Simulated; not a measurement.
# Monolayer T-CdBr2, strain +3 %: surface electronic structure, part 2 of 2

Aim: the bands that angle-resolved photoemission would see on monolayer T-CdBr2, strain +3 %, and the vacuum level. Spin–orbit coupling is left out of the bands unless a step names it.

DFT, PBEsol, plane-wave PAW, scalar-relativistic; PAW set soft_1.

So far, gap on the k-mesh (eV): step 2 (relaxing the atoms) 3.27.

## Step 3: Layer-resolved bands, DOS and potential (continued)

Peaks of A(k,E) at the labelled points: for each region the eleven nearest the zero at most, each over 6 % of that point's highest, and the highest may be left out; weight and spread sum the levels within three half widths or 0.3 eV, so near peaks share levels. Peaks of the spectral function, the first 40 of 41 rows:

```csv
point,weight on,E (eV),A (1/eV),weight near the peak,rms spread of levels (eV)
K,total,-3.38,1.703,1,0
K,total,-2.08,3.559,3,0.195
K,total,-1.72,2.323,3,0.195
K,total,-0.26,3.26,2,0
K,total,4.56,1.6,1,0
K,top,-3.38,0.432,0.25,0
K,top,-2.08,1.048,0.948,0.202
K,top,-1.72,0.803,0.948,0.202
K,top,-0.26,1.038,0.637,0
K,top,4.56,0.397,0.248,0
K,middle,-3.38,0.39,0.233,0
K,middle,-2.1,0.699,0.463,0.116
K,middle,-0.26,0.48,0.294,0
K,middle,4.56,0.492,0.308,0
Γ,total,-2.8,1.645,1,0
Γ,total,-0.44,5.187,5,0.222
Γ,total,-0.02,4.03,5,0.222
Γ,total,3.28,1.641,1,0
Γ,top,-2.8,0.393,0.236,0
Γ,top,-0.44,1.797,1.746,0.221
Γ,top,-0.02,1.43,1.746,0.221
Γ,top,3.28,0.394,0.237,0
Γ,middle,-2.8,0.484,0.301,0
Γ,middle,-0.46,0.448,0.475,0.234
Γ,middle,-0.02,0.425,0.475,0.234
Γ,middle,3.28,0.369,0.229,0
M,total,-3.42,1.717,1,0
M,total,-2.6,1.773,1,0
M,total,-1.28,2.667,2,0.102
M,total,-0.1,3.089,2,0.053
M,total,3.86,1.616,1,0
M,top,-3.42,0.437,0.249,0
M,top,-2.6,0.548,0.311,0
M,top,-1.28,0.849,0.637,0.102
M,top,-0.1,1.017,0.66,0.052
M,top,3.86,0.389,0.24,0
M,middle,-3.44,0.424,0.255,0
M,middle,-2.6,0.283,0.156,0
M,middle,-1.22,0.38,0.277,0.101
M,middle,-0.12,0.42,0.267,0.049
```

The DOS has structure finer than the step of the table below, so its rows give means over 2 eV, whole bins alone (the curve runs from -15.4 to 8.73 eV). Peaks (eV: height): total -13.1: 12.6, -6.5: 26.0, -1.2: 7.33, -0.2: 8.36; Br 4p -2.4: 2.81, -1.7: 4.20, -1.2: 7.04, -0.2: 8.03; Cd 4d -6.5: 25.3; Br 4s -13.1: 12.2; Cd 5s -3.4: 1.43, 4.3: 2.46.

* holds the states left over by the projection beside any projected weight of its own. DOS against E, zero at the valence-band maximum; means over each step; values in states/eV/cell:

```csv
E (eV),total,Br 4p,Cd 4d,Br 4s,Cd 5s,Cd 5p*
-14,1.60,0.00616,0.0216,1.50,0.0652,3.2e-4
-12,0.400,7.6e-4,0.00842,0.389,0.00166,6.8e-5
-10,0,0,0,0,0,0
-8,0.00572,2.9e-4,0.00541,0,0,0
-6,4.99,0.132,4.83,0.0285,0.00360,0.00352
-4,0.799,0.504,0.0163,0.0234,0.251,0.00441
-2,2.55,2.37,0.0334,0.0187,0.0543,0.0758
0,2.65,2.54,0.0850,0.00124,0.00126,0.0202
2,1.4e-4,3.8e-5,0,1.5e-5,8.2e-5,0
4,1.00,0.333,7.7e-4,0.0302,0.570,0.0667
6,1.09,0.0222,1.7e-4,0.00177,0.0129,1.05
```

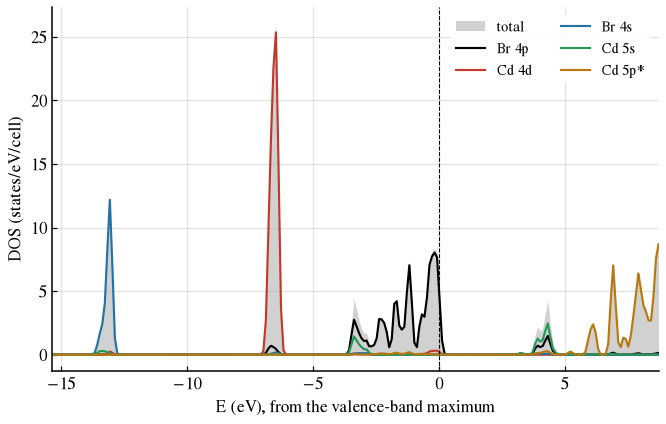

DOS, plotted against E.

Sums over each group's atoms; a table of it gives point samples, which can step over narrow peaks. The DOS of the group by E, zero at the valence-band maximum; values in states/eV:

| E (eV) | layer 2: Cd 4d | layer 1: Br 4p | layer 3: Br 4p | layer 2: Cd 5s | layer 1: Br 4s | layer 3: Br 4s |
| --- | --- | --- | --- | --- | --- | --- |
| -5.0 | 0 | 0 | 0 | 0 | 0 | 0 |
| -2.5 | 0.0107 | 0.598 | 0.598 | 8.8e-4 | 0.00233 | 0.00233 |
| 0.0 | 0.201 | 2.40 | 2.40 | 3.4e-4 | 3.3e-4 | 3.3e-4 |
| 2.5 | 0 | 0 | 0 | 0 | 0 | 0 |
| 5.0 | 0 | 1.2e-4 | 1.2e-4 | 3.9e-4 | 4.5e-5 | 4.5e-5 |
| 7.5 | 6.9e-5 | 0.00280 | 0.00280 | 1.0e-3 | 1.2e-4 | 1.2e-4 |

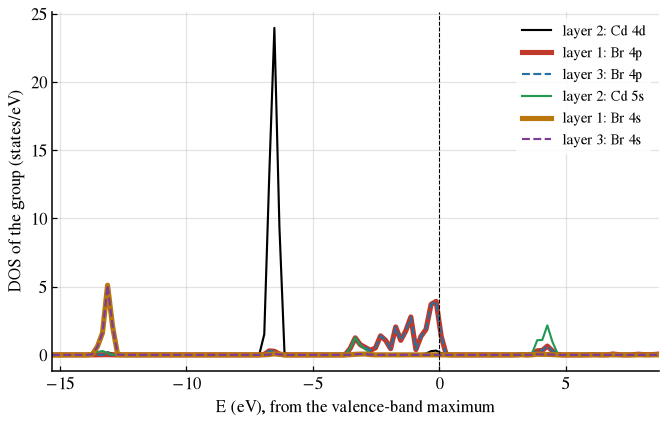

DOS of the group against E.

This run's widths, added to any smearing of the DOS itself: Gaussian 0.2 eV, Lorentzian 0.05 eV plus 0.08 an eV of depth. Table of intensity by binding energy, zero at the valence-band maximum; values in % of the maximum within 13 eV:

```csv
binding energy (eV),21.2 eV,150 eV,1486.7 eV,8047.8 eV
0,69.3,37.8,21.2,51.3
2,25.1,13.9,7.73,19.3
4,2.98,3.07,2.39,4.37
6,15.4,32.0,31.9,32.2
8,2.47,5.20,5.04,5.80
10,0.470,1.62,1.23,3.16
12,-,5.17,2.67,15.3
14,-,7.65,3.77,23.4
```

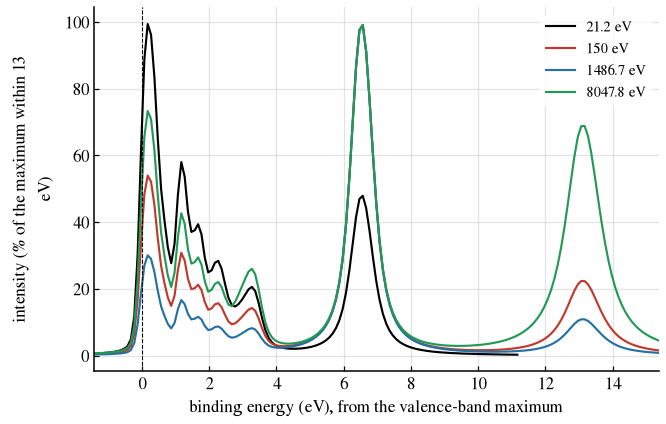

Intensity against binding energy.

Maxima picked by a test of local sharpness, so broad peaks and shoulders can be missing; peaks within 0.45 eV of a curve's cut are left out. Valence peaks, by row:

```
photon energy (eV)  binding energy (eV)  height (% of the maximum within 13 eV)  main shell  its share (%)
              21.2                6.545                                   48.28       Cd 4d          93.07
              21.2                3.245                                   20.62       Br 4p          96.66
              21.2                2.245                                   28.62       Br 4p          98.33
              21.2                1.695                                   39.43       Br 4p          98.77
              21.2                1.195                                    58.7       Br 4p          99.21
              21.2               0.1945                                     100       Br 4p          98.45
               150                13.09                                   22.49       Br 4s          96.28
               150                6.545                                     100       Cd 4d          97.52
               150                3.245                                   14.29       Br 4p          72.04
               150                2.245                                   15.82       Br 4p           91.9
               150                1.695                                   21.28       Br 4p          94.53
               150                1.195                                   31.17       Br 4p          96.49
               150               0.1945                                   54.27       Br 4p          93.69
              1487                13.09                                   10.94       Br 4s          93.23
              1487                6.545                                     100       Cd 4d          98.73
              1487                3.295                                   8.233       Br 4p          65.74
              1487                2.245                                   8.793       Br 4p          87.11
              1487                1.695                                   11.67       Br 4p          90.83
              1487                1.195                                   16.85       Br 4p          94.08
              1487               0.1945                                   30.22       Br 4p          88.69
              8048                13.14                                   69.22       Br 4s          97.91
              8048                6.545                                     100       Cd 4d          95.23
              8048                3.245                                   26.08       Br 4p          54.45
              8048                2.245                                   22.18       Br 4p          90.39
              8048                1.695                                    29.5       Br 4p          94.06
              8048                1.195                                   43.18       Br 4p          96.09
              8048               0.1945                                   73.75       Br 4p          95.12
```

From the valence-band maximum. Table of planar mean, electrostatic potential by z:

```
z (Å)  planar mean, electrostatic potential (eV)
    0                                       7.33
    1                                       7.33
    2                                       7.33
    3                                       7.33
    4                                       7.33
    5                                       7.31
    6                                       7.04
    7                                      0.799
    8                                      -2.86
    9                                      -2.72
   10                                      -2.15
   11                                     -0.796
   12                                       6.91
   13                                       7.31
   14                                       7.33
   15                                       7.33
   16                                       7.33
   17                                       7.33
```

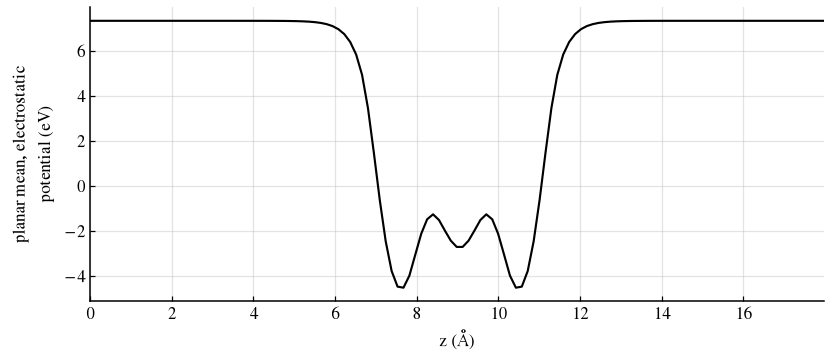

Planar mean, electrostatic potential against z.

Shapes are the site's partial DOS without matrix elements, which overweights lines from ligand s bands. Intensity against emission energy less the core level's binding energy, zero at the valence-band maximum; read off at these points; values in % of the unpolarised maximum:

```csv
emission energy less the core level's binding energy (eV),Br K-beta valence,"Br K-beta valence, E along x","Br K-beta valence, E along y","Br K-beta valence, E along z",Br L3-N1
-15.0,1.42,1.40,1.40,1.46,26.9
-14.0,1.69,1.65,1.65,1.77,64.7
-13.0,2.01,1.97,1.97,2.09,98.7
-12.0,2.38,2.37,2.37,2.40,51.0
-11.0,2.89,2.92,2.92,2.84,21.7
-10.0,3.68,3.75,3.75,3.54,11.2
-9.0,4.92,5.05,5.05,4.65,6.88
-8.0,7.01,7.25,7.25,6.51,4.94
-7.0,10.2,10.6,10.6,9.41,4.72
-6.0,13.8,14.2,14.2,12.8,4.01
-5.0,20.0,20.8,20.8,18.5,2.68
-4.0,34.2,35.6,35.6,31.5,2.94
-3.0,56.7,58.4,58.4,53.2,4.29
-2.0,81.6,83.6,83.6,77.5,2.34
-1.0,99.1,97.8,97.8,102,1.44
-0.8,99.9,97.4,97.4,105,1.34
-0.6,99.3,95.7,95.7,107,1.25
0.0,86.3,81.2,81.2,96.6,1.00
1.0,46.9,44.1,44.1,52.6,0.746
```

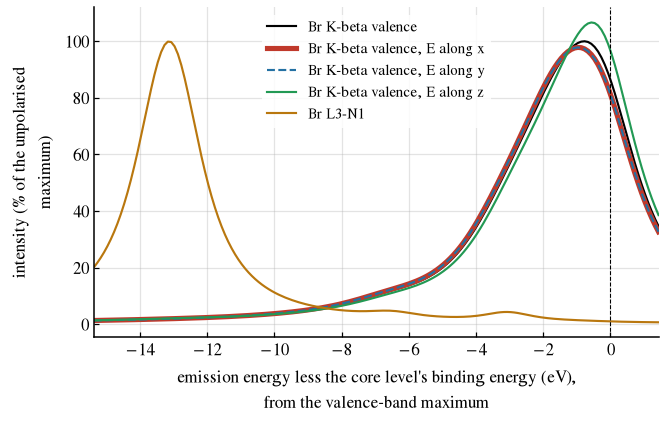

Intensity against emission energy less the core level's binding energy.

Sums over each group's atoms; left-over states aren't shared out by site. Site centres, by row:

| group | element | shell | occupied states | centre of occupied part (eV) | centre up to the window's top (eV) |
| --- | --- | --- | --- | --- | --- |
| layer 1 | Br | 4s | 1.965 | -12.81 | -12.53 |
| layer 1 | Br | 4p | 5.555 | -1.354 | -0.9459 |
| layer 2 | Cd | 5s | 0.7545 | -5.026 | 0.6218 |
| layer 2 | Cd | 4d | 9.993 | -6.437 | -6.434 |
| layer 3 | Br | 4s | 1.965 | -12.81 | -12.53 |
| layer 3 | Br | 4p | 5.555 | -1.354 | -0.9459 |

Window up to 8.7 eV. Shell moments, by row:

| element | shell | occupied states an atom | centre of occupied part (eV) | rms width of occupied part (eV) | centre up to the window's top (eV) | rms width up to the window's top (eV) |
| --- | --- | --- | --- | --- | --- | --- |
| Br | 4s | 1.965 | -12.81 | 1.698 | -12.53 | 2.746 |
| Br | 4p | 5.555 | -1.354 | 1.375 | -0.9459 | 2.05 |
| Cd | 5s | 0.7545 | -5.026 | 3.887 | 0.6218 | 5.156 |
| Cd | 5p* | 0.2085 | -1.767 | 1.36 | 7.445 | 1.729 |
| Cd | 4d | 9.993 | -6.437 | 1.06 | -6.434 | 1.078 |

Shapes are the site's partial DOS without matrix elements, which overweights lines from ligand s bands. Emission peaks, by row:

| line | energy (eV) | height (%) |
| --- | --- | --- |
| Br K-beta valence | -0.7945 | 100 |
| Br K-beta valence, E along x | -0.9445 | 97.83 |
| Br K-beta valence, E along y | -0.9445 | 97.83 |
| Br K-beta valence, E along z | -0.5445 | 106.7 |
| Br L3-N1 | -13.14 | 100 |

The spectra weight each projected shell by its atomic cross section (Dirac–Hartree–Slater) and angular factor, for unpolarised light with the analyser at 45° from the beam. Broadening, on top of any smearing of the DOS itself: a Gaussian of 0.2 eV and a Lorentzian of 0.05 eV plus 0.08 times the binding energy (full widths), Fermi edge at 20 K. Each atom is damped by exp[−depth/(λ cos θ)], θ = 60° from the normal, λ from the universal curve. Curves are cut 10 eV under the photon energy, above any shell that the free atom's threshold puts out of reach, or at the lower edge of the window: 11.2 eV at 21.2 eV, 15.4 eV at 150 eV, 15.4 eV at 1486.7 eV and 15.4 eV at 8047.8 eV. A star in tables and legends marks shells that hold the states left over by the projection (0.8 % of the filled ones), a stand-in for orbitals that the files don't project on. Dipole terms alone, which is rough above 3 keV; no background, satellites or final-state effects.

How the area divides among the shells (%):

| shell | 21.2 eV | 150 eV | 1486.7 eV | 8047.8 eV |
| --- | --- | --- | --- | --- |
| Br 4s | 0.0 | 17.7 | 11.1 | 36.4 |
| Br 4p | 74.7 | 33.5 | 23.6 | 30.3 |
| Cd 5s | 0.0 | 0.8 | 0.6 | 2.5 |
| Cd 4d | 25.2 | 47.8 | 64.6 | 30.6 |

Regions along c: top from 10.2 to 14.6 Å, middle from 8.5 to 9.7 Å.

States with weight above 0.08 nearest the zero at K of the zone, within the window kept, -3.4 to 4.5 eV (levels that the program groups as degenerate share a row):

```
E (eV)  weight, total  weight, top  weight, middle
 -3.38           1.00         0.25            0.23
 -2.10           2.00         0.57            0.42
 -1.69           1.00         0.38            0.04
 -0.26           2.00         0.64            0.29
  4.55           1.00         0.25            0.31
```

States with weight above 0.08 nearest the zero at Γ of the zone, within the window kept, -3.4 to 4.5 eV (levels that the program groups as degenerate share a row):

```
E (eV)  weight, total  weight, top  weight, middle
 -2.81           1.00         0.24            0.30
 -0.51           1.00         0.30            0.14
 -0.43           2.00         0.74            0.11
 -0.01           2.00         0.71            0.22
  3.27           1.00         0.24            0.23
```

States with weight above 0.08 nearest the zero at M of the zone, within the window kept, -3.4 to 4.5 eV (levels that the program groups as degenerate share a row):

```csv
E (eV),"weight, total","weight, top","weight, middle"
-3.44,1.00,0.25,0.26
-2.61,1.00,0.31,0.16
-1.39,1.00,0.33,0.12
-1.18,1.00,0.31,0.16
-0.16,1.00,0.28,0.18
-0.05,1.00,0.38,0.08
3.86,1.00,0.24,0.30
```

The largest force component on a free atom is 0.009 eV/Å, so the atoms are at rest for these settings too.

## Step 4: Results

| Item | Value |
| --- | --- |
| ionisation potential | 7.33 eV |
| electron affinity (Kohn–Sham) | 4.06 eV |

What this shows: The valence top of monolayer T-CdBr2, strain +3 % lies 7.33 eV below the vacuum and the lowest empty level 4.06 eV. The gap on the path is nearly direct (the least direct gap, at Γ, is within 0.03 eV). At 21.2 eV the valence spectrum has its highest listed peaks within 10.8 eV at 0.2 eV (Br 4p), 1.2 eV (Br 4p), 1.7 eV (Br 4p), 2.2 eV (Br 4p) and 6.5 eV (Cd 4d). At 1486.7 eV the valence spectrum has its highest listed peaks within 13 eV at 0.2 eV (Br 4p) and 6.5 eV (Cd 4d). The shell named is the one with most of the intensity, cross sections included, not always the one with most states there. In the main run, from 1486.7 eV towards hard X-rays the Br 4s share grows by 25 points, as its cross section falls more slowly with photon energy than those of the shells it gains on. The strain counts from the parent's lattice, not from this functional's own. Semilocal functionals put filled localised shells such as Cd 4d too near the top of the filled states. Spin–orbit coupling is left out, which matters for the heavy atoms here. The affinity uses the Kohn–Sham gap, which is too small, so the true affinity is lower and the true ionisation potential usually higher.

What the underlying runs cost (CdBr2, 3 atoms, k-mesh 6×6×1, cutoff 420 eV), all on 4 threads of Arm Neoverse V1, shared host:

| run | level | wall time |
| --- | --- | --- |
| relaxation of atoms | PBEsol+D3(BJ) | 2.8 s |
| SCF, states at listed k-points and DOS | PBEsol | 3.9 s |

[Logs are printed without paths, hosts, clocks, repeated set-up lines and the standing remarks that a program may print on its own settings, such as how far it seeks lower states.]

[Hosts, paths, dates, database ids (printed as entryN), source tags and the programs' standing remarks are cut or masked in the printed files.]

[Maps of the electrostatic potential energy from the program leave out the sawtooth potential of an applied field or a dipole correction, so their vacuum need not be flat; work functions include it.]
